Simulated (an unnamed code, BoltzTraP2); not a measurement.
# How the level of theory moves the band edges of BAs

Wanted: gap, extrema and masses of BAs under several levels of theory at one cell.

Main program and level: unnamed code; DFT LDA, scalar-relativistic, plane waves, PAW, in the first sound run; inputs show where later runs differ.

**What experiment says.**

For BAs, zinc blende (CVT-grown opaque bulk crystals, 300 K), “Optical properties of cubic boron arsenide” (2019, arxiv:1911.04914) gives, by spectroscopic ellipsometry: band gap (direct gap from square of absorption coefficient, average of two …) about 4.12 eV [Extrapolated from square of absorption coefficient from ellipsometry; average of two …].

## Step 1: Set-up

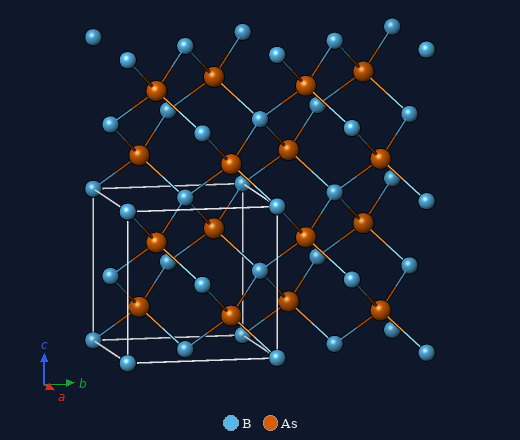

Start, viewed slightly off an axis; boron blue, arsenic orange. 1×2×2 cells are drawn. This picture shows the conventional cell, with its axes. Bonds to atoms that aren't drawn are left out. Some periodic images of atoms are drawn too.

## Step 2: The cell as tabulated

The cell keeps its given size, so that the results do not carry the functional's error in volume. Symmetry or small forces leave the ions in place.

Input file input.yaml:

```yaml
crystal:
  lattice:
    - [0.0, 2.3885, 2.3885]
    - [2.3885, 0.0, 2.3885]
    - [2.3885, 2.3885, 0.0]
  atoms:
    - { symbol: B, position: [0.0, 0.0, 0.0] }
    - { symbol: As, position: [0.75, 0.75, 0.75] }
kpoints:
  mp_grid: { grid: [10, 10, 10] }
hamiltonian:
  xc: lda
scf:
  occupations: { method: gaussian, width: 0.02 }
output:
  forces: true
  stress: true
  eigenvalues: true
  populations: true
```

On the command line:

```
dft run input.yaml --threads 4 --pin off --max-ram 9216MiB --backend cpu --events-out ev --progress --plain --runs-dir out
```

Numbers of over 12 decimals in the logs are rounded to 6 here.

Output:

```text
Engine: dft, x86_64-unknown-linux-gnu
Pseudopotentials: kind: paw
Pseudopotential: B, paw, valence charge 3, recommended cutoff 420 eV (normal), B.paw
Pseudopotential: As, paw, valence charge 15, recommended cutoff 420 eV (normal), As.paw
Functional definition: SPW92
  exchange = slater_x
  correlation = pw_c
Crystal: 2 atoms, lattice volume = 27.252 Å³
Basis set: ecut = 420 eV, 531 PW (Γ)
[...]
k-point 1: bands = [... 5 lower, -4.3873, 9.4512, 10.5398, 10.5398, 14.2244, 14.4895, 14.4895, 16.3644]
  k-point 2: bands = [... 5 lower, -3.9050, 7.0942, 9.9673, 9.9673, 14.0121, 15.2045, 15.2045, 17.9550]
  k-point 46: bands = [... 5 lower, -0.2925, 2.8551, 5.4769, 5.7304, 15.3352, 15.6152, 18.6440, 18.6775]
--- Löwdin populations: 2 sites ---
  site symbol       q [e]
     0      B      3.5644
     1     As     14.3988
  spilling = 0.002042 (of n_electrons = 18.000000)
[key lines of the parts left out:]
SCF converged after 6 iterations
Free energy (F): -4923.519197 eV
Fermi energy:    11.405163 eV
P = ⅓ Tr σ = -3.9275 GPa (-39.275 kbar)
```

It took 0.55 s on 4 threads of Intel Xeon Platinum 8488C (Sapphire Rapids), shared host; peak memory 0.37 GiB.

This step gave:

| Property | Result |
| --- | --- |
| free energy | -4923.5192 eV |
| pressure | -3.928 GPa |
| energy per atom | -2461.7596 eV |
| volume per atom | 13.63 Å³ |
| VBM k | 0, 0, 0 |
| CBM k | 0, 0.4, 0.4 |
| gap on the ground-state mesh | 1.129 eV |
| direct gap on the ground-state mesh | 3.253 eV |

At this level the gap is 1.13 eV on the k-mesh of the self-consistent run, which can miss the band edges.

## Step 3: Effective masses

The curvature is taken from levels at small steps around each extremum, in 13 directions and at two step lengths.

input.yaml, the sections that differ from step 2:

```yaml
scf:
  occupations: { method: gaussian, width: 0.01 }
  n_extra_bands: 8
output:
  eigenvalues: true
  eigenstates:
    kpoints:
      - [0.0, 0.400286844, 0.400286844]
      - [0.0, 0.403327977, 0.403327977]
      - [0.003041133, 0.400286844, 0.403327977]
      - [0.003041133, 0.403327977, 0.400286844]
      - [0.002150406, 0.40243725, 0.404587655]
      - [-0.002150406, 0.40243725, 0.400286844]
      - [0.002150406, 0.404587655, 0.40243725]
      - [-0.002150406, 0.400286844, 0.40243725]
      [... 98 more points cut here ...]
checkpoint:
  read: start.run
  write: ck
  compress: false
  write_wavefunctions: false
  write_every: 100000
# crystal, kpoints, hamiltonian: as in step 2
```

Output:

```text
[...]
Crystal: 2 atoms, lattice volume = 27.252 Å³
Basis set: ecut = 420 eV, 531 PW (Γ)
Bands: 17, of which v1, the nominal top of the filled ones, is band 9 counted from 1 (8 counted from 0)
Symmetry: 24 space group operations
[...]
k-points: 47 of 1000 (time reversal used)
[...]
--- Band table (eV; the first three rows and the last of 47) ---
  k-point 0: bands = [... 5 lower, -4.5508, 10.8406, 10.8406, 10.8406, 14.0938, 14.0938, 14.0938, 15.4874, ... 4 higher]
  k-point 1: bands = [... 5 lower, -4.3873, 9.4512, 10.5398, 10.5398, 14.2244, 14.4895, 14.4895, 16.3644, ... 4 higher]
  k-point 2: bands = [... 5 lower, -3.9050, 7.0942, 9.9673, 9.9673, 14.0121, 15.2045, 15.2045, 17.9550, ... 4 higher]
  k-point 46: bands = [... 5 lower, -0.2925, 2.8551, 5.4768, 5.7304, 15.3352, 15.6152, 18.6440, 18.6775, ... 4 higher]
[key lines of the parts left out:]
SCF converged after 2 iterations
Free energy (F): -4923.519197 eV
Fermi energy:    11.405250 eV
```

It took 0.89 s on 4 threads; peak memory 0.35 GiB; 2.9 s of CPU time.

This step gave:

```yaml
gap: 1.129 eV
least_direct_gap_at_the_extrema: 3.253 eV
```

Principal masses from central differences at 0.008 and 0.03 1/Å; none where several bands meet, where no mass tensor could be fitted or where the gap at the point is too small for a parabola. Band extrema:

| band | point | k1 | k2 | k3 | valleys in the zone | degeneracy | E - E_VBM (eV) | direct gap there (eV) | m1 (m_e) | m2 (m_e) | m3 (m_e) | DOS mass of one valley (m_e) | conductivity mass (m_e) | non-parabolicity (1/eV) |
| --- | --- | --- | --- | --- | --- | --- | --- | --- | --- | --- | --- | --- | --- | --- |
| conduction | Γ-X 0.80 | 0 | 0.4003 | 0.4003 | 6 | 1 | 1.129 | 4.974 | 0.214 | 0.214 | 1.11 | 0.371 | 0.293 | - |
| valence | Γ | 0 | 0 | 0 | 1 | 3 | 0 | 3.253 | - | - | - | - | - | - |

The refined gap is 1.129 eV, within a few meV of the value on the ground-state mesh. The valence top is threefold here, which spin–orbit coupling would split.

## Step 4: Self-consistent run, PBE with spin–orbit coupling

This step: DFT PBE, spin-orbit coupling, plane waves, PAW (unnamed code).

input.yaml, the sections that differ from step 3:

```yaml
hamiltonian:
  xc: pbe
  pseudopotentials: { kind: paw_fr }
scf:
  occupations: { method: gaussian, width: 0.01 }
output:
  forces: true
  stress: true
  eigenvalues: true
  populations: true
magnetization:
  noncollinear: true
  spin_orbit: true
# crystal, kpoints: as in step 3
# checkpoint: removed
```

Output:

```text
[...]
non-collinear run that drives no moment, with spin-orbit: no starting moment large enough to seed its density (crystal.atoms[].spin), no starting occupations that ask for one, no magnetisation constraint and no magnetic field, so the semilocal B_xc is pinned to zero
Crystal: 2 atoms, lattice volume = 27.252 Å³
[...]
k-point 2: bands = [... 14 lower, 10.1790, 10.1790, 10.3168, 10.3189, 14.3320, 14.3320, 15.4551, 15.4551, ... 4 higher]
  k-point 46: bands = [... 14 lower, 5.6960, 5.8287, 6.0275, 6.0451, 15.6420, 15.6778, 15.9926, 15.9940, ... 4 higher]
--- Löwdin populations: 2 sites ---
  site symbol       q [e]
     0      B      3.5942
     1     As     14.3679
  spilling = 0.002105 (of n_electrons = 18.000000)
[key lines of the parts left out:]
SCF converged after 7 iterations
Magnetization: |M| = 0.0000 μB,  M = (+0.0000, +0.0000, +0.0000) μB
Free energy (F): -5012.226472 eV
Fermi energy:    11.749956 eV
P = ⅓ Tr σ = 2.7590 GPa (27.590 kbar)
```

The job ended after 1.6 s (4 threads; peak memory 0.49 GiB).

This step gave:

```yaml
free_energy: -5012.2265 eV
pressure: 2.759 GPa
energy_per_atom: -2506.1132 eV
gap_on_the_ground_state_mesh: 1.120 eV
direct_gap_on_the_ground_state_mesh: 3.076 eV
```

Between step 2 and this run (PBE spin-orbit and smearing width 0.01 eV) the value for the gap on the ground-state mesh moves from 1.13 eV to 1.12 eV.

## Step 5: Curvature at the band edges, PBE with spin–orbit coupling

input.yaml, the sections that differ from step 4:

```yaml
scf:
  occupations: { method: gaussian, width: 0.01 }
  n_extra_bands: 16
output:
  eigenvalues: true
  eigenstates:
    kpoints:
      - [0.0, 0.398832495, 0.398832495]
      - [0.0, 0.401873628, 0.401873628]
      - [0.003041133, 0.398832495, 0.401873628]
      - [0.003041133, 0.401873628, 0.398832495]
      - [0.002150406, 0.4009829, 0.403133306]
      - [-0.002150406, 0.4009829, 0.398832495]
      - [0.002150406, 0.403133306, 0.4009829]
      - [-0.002150406, 0.398832495, 0.4009829]
      [... 98 more points cut here ...]
checkpoint:
  read: start.run
  write: ck
  compress: false
  write_wavefunctions: false
  write_every: 100000
# crystal, kpoints, hamiltonian, magnetization: as in step 4
```

Output:

```text
[...]
k-point 0: bands = [... 14 lower, 11.1901, 11.1901, 11.1901, 11.1901, 14.2656, 14.2656, 14.4793, 14.4793, ... 12 higher]
  k-point 1: bands = [... 14 lower, 10.7592, 10.7592, 10.8893, 10.8908, 14.5249, 14.5249, 14.7581, 14.7581, ... 12 higher]
  k-point 2: bands = [... 14 lower, 10.1790, 10.1790, 10.3168, 10.3188, 14.3320, 14.3320, 15.4551, 15.4551, ... 12 higher]
  k-point 46: bands = [... 14 lower, 5.6960, 5.8287, 6.0275, 6.0451, 15.6420, 15.6778, 15.9926, 15.9940, ... 12 higher]
[key lines of the parts left out:]
SCF converged after 2 iterations
Magnetization: |M| = 0.0000 μB,  M = (+0.0000, +0.0000, +0.0000) μB
Free energy (F): -5012.226471 eV
Fermi energy:    11.749955 eV
```

Elapsed: 3.7 s, on 4 threads; peak memory 0.48 GiB.

Numbers from this step:

```yaml
gap: 1.120 eV
valence_splittings: 0.2083 eV below the top, at the valence-band maximum
split_off_energy_at_gamma: 0.2083 eV
least_direct_gap_at_the_extrema: 3.075 eV
```

Principal masses from central differences at 0.008 and 0.03 1/Å; none where several bands meet, where no mass tensor could be fitted or where the gap at the point is too small for a parabola. Band extrema:

```
      band     point  k1      k2      k3  valleys in the zone  degeneracy  E - E_VBM (eV)  direct gap there (eV)  m1 (m_e)  m2 (m_e)  m3 (m_e)  DOS mass of one valley (m_e)  conductivity mass (m_e)  non-parabolicity (1/eV)
conduction  Γ-X 0.80   0  0.3988  0.3988                    6           2            1.12                  4.964     0.215     0.215       1.1                         0.371                    0.294                        -
   valence         Γ   0       0       0                    1           4               0                  3.075         -         -         -                             -                        -                        -
```

The gap goes from 1.13 eV at the first level to 1.12 eV.

## Step 6: Self-consistent run, BLYP

This step: DFT BLYP, scalar-relativistic, plane waves, PAW (unnamed code).

input.yaml, the sections that differ from step 5:

```yaml
hamiltonian:
  xc: blyp
scf:
  occupations: { method: gaussian, width: 0.01 }
output:
  forces: true
  stress: true
  eigenvalues: true
  populations: true
# crystal, kpoints: as in step 5
# magnetization: removed
# checkpoint: removed
```

Output:

```text
[...]
Crystal: 2 atoms, lattice volume = 27.252 Å³
Basis set: ecut = 420 eV, 531 PW (Γ), exchange–correlation on 48×48×48 points (8 copies of the dense FFT grid, shifted against one another)
Bands: 13, of which v1, the nominal top of the filled ones, is band 9 counted from 1 (8 counted from 0)
Symmetry: 24 space group operations
[...]
k-points: 47 of 1000 (time reversal used)
[...]
k-point 1: bands = [... 5 lower, -3.6600, 10.1286, 11.2016, 11.2016, 14.9882, 15.2495, 15.2495, 17.0101]
  k-point 2: bands = [... 5 lower, -3.1818, 7.8004, 10.6387, 10.6387, 14.7702, 15.9627, 15.9627, 18.6756]
  k-point 46: bands = [... 5 lower, 0.3900, 3.4845, 6.2800, 6.5348, 16.2091, 16.4901, 19.3897, 19.5692]
--- Löwdin populations: 2 sites ---
  site symbol       q [e]
     0      B      3.5844
     1     As     14.3729
  spilling = 0.002371 (of n_electrons = 18.000000)
[key lines of the parts left out:]
SCF converged after 6 iterations
Free energy (F): -5022.987761 eV
Fermi energy:    12.198276 eV
P = ⅓ Tr σ = 7.7912 GPa (77.912 kbar)
```

Run time: 0.56 s. Hardware: 4 threads; peak memory 0.37 GiB.

This step gave:

```yaml
free_energy: -5022.9878 eV
pressure: 7.791 GPa
energy_per_atom: -2511.4939 eV
gap_on_the_ground_state_mesh: 1.410 eV
direct_gap_on_the_ground_state_mesh: 3.369 eV
```

Against step 2 (now BLYP and smearing width 0.01 eV), the gap on the ground-state mesh goes from 1.13 to 1.41 eV and the direct gap on the ground-state mesh goes from 3.25 eV to 3.37 eV.

## Step 7: Effective masses, BLYP

input.yaml, the sections that differ from step 6:

```yaml
scf:
  occupations: { method: gaussian, width: 0.01 }
  n_extra_bands: 8
output:
  eigenvalues: true
  eigenstates:
    kpoints:
      - [0.0, 0.393990605, 0.393990605]
      - [0.0, 0.397031737, 0.397031737]
      - [0.003041133, 0.393990605, 0.397031737]
      - [0.003041133, 0.397031737, 0.393990605]
      - [0.002150406, 0.39614101, 0.398291416]
      - [-0.002150406, 0.39614101, 0.393990605]
      - [0.002150406, 0.398291416, 0.39614101]
      - [-0.002150406, 0.393990605, 0.39614101]
      [... 98 more points cut here ...]
checkpoint:
  read: start.run
  write: ck
  compress: false
  write_wavefunctions: false
  write_every: 100000
# crystal, kpoints, hamiltonian: as in step 6
```

Output:

```text
[...]
Crystal: 2 atoms, lattice volume = 27.252 Å³
Basis set: ecut = 420 eV, 531 PW (Γ), exchange–correlation on 48×48×48 points (8 copies of the dense FFT grid, shifted against one another)
Bands: 17, of which v1, the nominal top of the filled ones, is band 9 counted from 1 (8 counted from 0)
Symmetry: 24 space group operations
[...]
k-points: 47 of 1000 (time reversal used)
[...]
--- Band table (eV; the first three rows and the last of 47) ---
  k-point 0: bands = [... 5 lower, -3.8223, 11.4933, 11.4933, 11.4933, 14.8628, 14.8628, 14.8628, 16.1155, ... 4 higher]
  k-point 1: bands = [... 5 lower, -3.6600, 10.1286, 11.2016, 11.2016, 14.9882, 15.2495, 15.2495, 17.0101, ... 4 higher]
  k-point 2: bands = [... 5 lower, -3.1818, 7.8004, 10.6387, 10.6387, 14.7702, 15.9627, 15.9627, 18.6756, ... 4 higher]
  k-point 46: bands = [... 5 lower, 0.3900, 3.4845, 6.2800, 6.5348, 16.2091, 16.4901, 19.3897, 19.5692, ... 4 higher]
[key lines of the parts left out:]
SCF converged after 2 iterations
Free energy (F): -5022.987761 eV
Fermi energy:    12.198275 eV
```

Elapsed: 0.93 s, on 4 threads; peak memory 0.36 GiB; 3 s of CPU time.

Numbers from this step:

| Item | Value |
| --- | --- |
| gap | 1.409 eV |
| least direct gap at the extrema | 3.369 eV |

Principal masses from central differences at 0.008 and 0.03 1/Å; none where several bands meet, where no mass tensor could be fitted or where the gap at the point is too small for a parabola. Band extrema:

```csv
band,point,k1,k2,k3,valleys in the zone,degeneracy,E - E_VBM (eV),direct gap there (eV),m1 (m_e),m2 (m_e),m3 (m_e),DOS mass of one valley (m_e),conductivity mass (m_e),non-parabolicity (1/eV)
conduction,Γ-X 0.79,0,0.394,0.394,6,1,1.409,5.154,0.223,0.223,1.13,0.383,0.305,-
valence,Γ,0,0,0,1,3,0,3.369,-,-,-,-,-,-
```

The gap goes from 1.13 eV at the first level to 1.41 eV.

## Step 8: Ground state, r2SCAN

The same cell under r2SCAN, with the cutoff that its files recommend.

This step: DFT r2SCAN, scalar-relativistic, plane waves, PAW (unnamed code).

input.yaml, the sections that differ from step 7:

```yaml
hamiltonian:
  xc: r2scan
scf:
  occupations: { method: gaussian, width: 0.01 }
output:
  forces: true
  stress: true
  eigenvalues: true
  populations: true
# crystal, kpoints: as in step 7
# checkpoint: removed
```

Output:

```text
[...]
Crystal: 2 atoms, lattice volume = 27.252 Å³
Basis set: ecut = 500 eV, 701 PW (Γ), exchange–correlation on 100×100×100 points (64 copies of the dense FFT grid, shifted against one another)
Bands: 13, of which v1, the nominal top of the filled ones, is band 9 counted from 1 (8 counted from 0)
Symmetry: 24 space group operations
[...]
k-point 1: bands = [... 5 lower, -4.9537, 9.5653, 10.7156, 10.7156, 14.7138, 14.9054, 14.9054, 17.0404]
  k-point 2: bands = [... 5 lower, -4.4440, 7.0798, 10.1034, 10.1034, 14.5324, 15.6740, 15.6740, 18.7877]
  k-point 46: bands = [... 5 lower, -0.5138, 2.3767, 5.4302, 5.6923, 15.9261, 16.3025, 19.3294, 19.5050]
--- Löwdin populations: 2 sites ---
  site symbol       q [e]
     0      B      3.5768
     1     As     14.3821
  spilling = 0.002285 (of n_electrons = 18.000000)
[key lines of the parts left out:]
SCF converged after 6 iterations
Free energy (F): -5021.341475 eV
Fermi energy:    11.723161 eV
P = ⅓ Tr σ = 0.6110 GPa (6.110 kbar)
```

Run time: 1 s. Hardware: 4 threads; peak memory 0.45 GiB; 3.2 s of CPU time.

This step gave:

* free energy: -5021.3415 eV
* pressure: 0.6110 GPa
* energy per atom: -2510.6707 eV
* gap on the ground-state mesh: 1.370 eV
* direct gap on the ground-state mesh: 3.442 eV

Against step 6 (now r2SCAN and cutoff 500 eV), the gap on the ground-state mesh goes from 1.41 to 1.37 eV, the pressure goes from 7.79 GPa to 0.611 GPa and the direct gap on the ground-state mesh goes from 3.37 eV to 3.44 eV.

## Step 9: Curvature at the band edges, r2SCAN

input.yaml, the sections that differ from step 8:

```yaml
scf:
  occupations: { method: gaussian, width: 0.01 }
  n_extra_bands: 8
output:
  eigenvalues: true
  eigenstates:
    kpoints:
      - [0.0, 0.396969803, 0.396969803]
      - [0.0, 0.400010935, 0.400010935]
      - [0.003041133, 0.396969803, 0.400010935]
      - [0.003041133, 0.400010935, 0.396969803]
      - [0.002150406, 0.399120208, 0.401270614]
      - [-0.002150406, 0.399120208, 0.396969803]
      - [0.002150406, 0.401270614, 0.399120208]
      - [-0.002150406, 0.396969803, 0.399120208]
      [... 98 more points cut here ...]
checkpoint:
  read: start.run
  write: ck
  compress: false
  write_wavefunctions: false
  write_every: 100000
# crystal, kpoints, hamiltonian: as in step 8
```

Output:

```text
[...]
Crystal: 2 atoms, lattice volume = 27.252 Å³
Basis set: ecut = 500 eV, 701 PW (Γ), exchange–correlation on 100×100×100 points (64 copies of the dense FFT grid, shifted against one another)
Bands: 17, of which v1, the nominal top of the filled ones, is band 9 counted from 1 (8 counted from 0)
Symmetry: 24 space group operations
[...]
k-points: 47 of 1000 (time reversal used)
[...]
--- Band table (eV; the first three rows and the last of 47) ---
  k-point 0: bands = [... 5 lower, -5.1265, 11.0380, 11.0380, 11.0380, 14.4797, 14.4797, 14.4797, 16.1569, ... 4 higher]
  k-point 1: bands = [... 5 lower, -4.9537, 9.5653, 10.7156, 10.7156, 14.7138, 14.9054, 14.9054, 17.0405, ... 4 higher]
  k-point 2: bands = [... 5 lower, -4.4440, 7.0798, 10.1034, 10.1034, 14.5324, 15.6740, 15.6740, 18.7877, ... 4 higher]
  k-point 46: bands = [... 5 lower, -0.5139, 2.3768, 5.4302, 5.6923, 15.9261, 16.3025, 19.3294, 19.5050, ... 4 higher]
[key lines of the parts left out:]
SCF converged after 2 iterations
Free energy (F): -5021.341475 eV
Fermi energy:    11.723169 eV
```

Elapsed: 1.8 s, on 4 threads; peak memory 0.42 GiB.

Numbers from this step:

```yaml
gap: 1.370 eV
least_direct_gap_at_the_extrema: 3.442 eV
```

Principal masses from central differences at 0.008 and 0.03 1/Å; none where several bands meet, where no mass tensor could be fitted or where the gap at the point is too small for a parabola. Band extrema:

```csv
band,point,k1,k2,k3,valleys in the zone,degeneracy,E - E_VBM (eV),direct gap there (eV),m1 (m_e),m2 (m_e),m3 (m_e),DOS mass of one valley (m_e),conductivity mass (m_e),non-parabolicity (1/eV)
conduction,Γ-X 0.79,0,0.397,0.397,6,1,1.37,5.431,0.208,0.208,1.07,0.359,0.284,-
valence,Γ,0,0,0,1,3,0,3.442,-,-,-,-,-,-
```

The gap goes from 1.13 eV at the first level to 1.37 eV.

(Continued in part 2 of 2.)

[Launcher and loader lines and one remark on files are left out of these logs.]

[Logs are printed without paths, hosts, clocks, repeated set-up lines and the standing remarks that a program may print on its own settings, such as how far it seeks lower states.]

[Hosts, paths, dates, database ids (printed as entryN), source tags and the programs' standing remarks are cut or masked in the printed files.]
